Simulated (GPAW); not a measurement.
# Momentum dependence of losses in SnSe₂

SnSe₂, trigonal, space group P3̄m1 (No. 164), a = 3.811 Å and c = 6.136 Å. GPAW computed the loss function with LDA in the random-phase approximation, with local fields, on 12 × 12 × 12 k-points and with Lorentzian lines of 0.20 eV full width. Each curve belongs to one momentum that the fast electron hands over, and is widened by a Gaussian of 0.8 eV, much as a spectrometer would do.

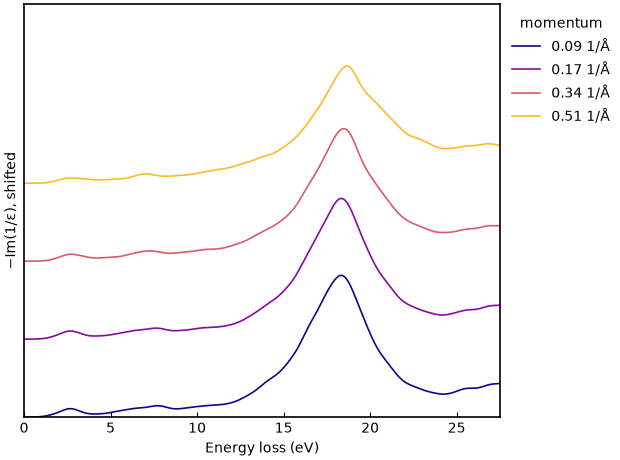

| momentum (1/Å) | highest point (eV) | its height |
| --- | --- | --- |
| 0.09 | 18.4 | 2.84 |
| 0.17 | 18.4 | 2.82 |
| 0.34 | 18.5 | 2.65 |
| 0.51 | 18.7 | 2.35 |

The highest point hardly moves, staying within 0.3 eV, while its height goes from 2.84 to 2.35. The momentum points along the main axis.

Small ripples in the curves can come from the mesh.

Measured cost of this study's runs, whether or not they are used above (GPAW, LDA, SnSe2, 3 atoms, cutoff 450 eV), all on 1 thread of Arm Neoverse V1, shared host:

| run | k-mesh | local-field cutoff | wall time |
| --- | --- | --- | --- |
| SCF | 9×9×4 | – | 18 s |
| states at fixed density | 12×12×12 | – | 6 min |
| loss spectrum | 12×12×12 | 80 eV | 2.4 min |

Each time is that of one step. Some steps read the files of earlier runs, which need not all be listed here.
